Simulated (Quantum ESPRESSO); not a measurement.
# The band structure of ZrO₂

ZrO₂, trigonal, space group R3̄m (No. 166); a = 3.650 Å and c = 8.746 Å. The bands below were calculated in Quantum ESPRESSO with the PBE functional (a plane-wave cutoff of 816 eV and 6 × 6 × 6 k-points). Dots are the computed points. Zero is the top of the valence band.

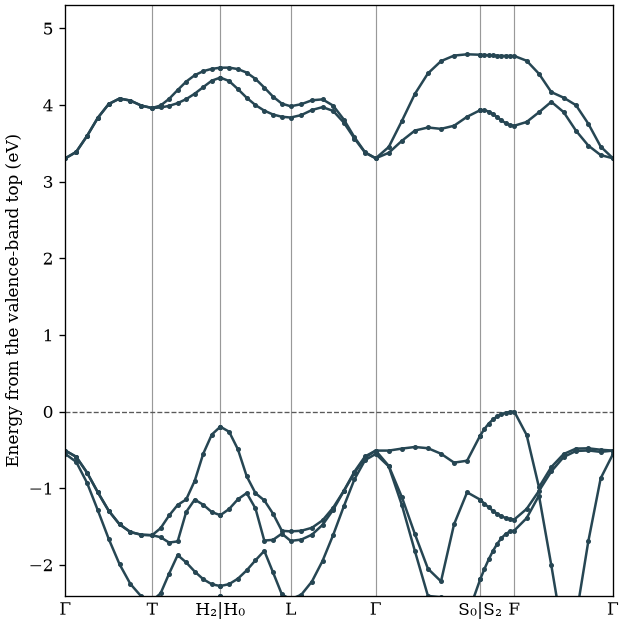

**Where on the path is the highest filled state?** At F.

**Where is the bottom of the conduction band?** At Γ.

**Is the gap on this path direct, and how large is it?** Indirect, 3.30 eV; the smallest vertical gap is 3.73 eV.

PBE as a rule gives too small a gap, so the measured one is probably larger. This is not the usual form of ZrO₂, which has the space group P2₁/c.

The run (Quantum ESPRESSO's pw.x, bands at fixed density, PBE, ZrO2, 3 atoms, cutoff 60 Ry) took 7.2 s on 4 MPI ranks of Intel Xeon Platinum 8259CL at 2.50GHz (Skylake/Cascade Lake), shared host. The earlier runs whose files it reads are not counted.

[This study's Quantum ESPRESSO runs used version 7.5.]
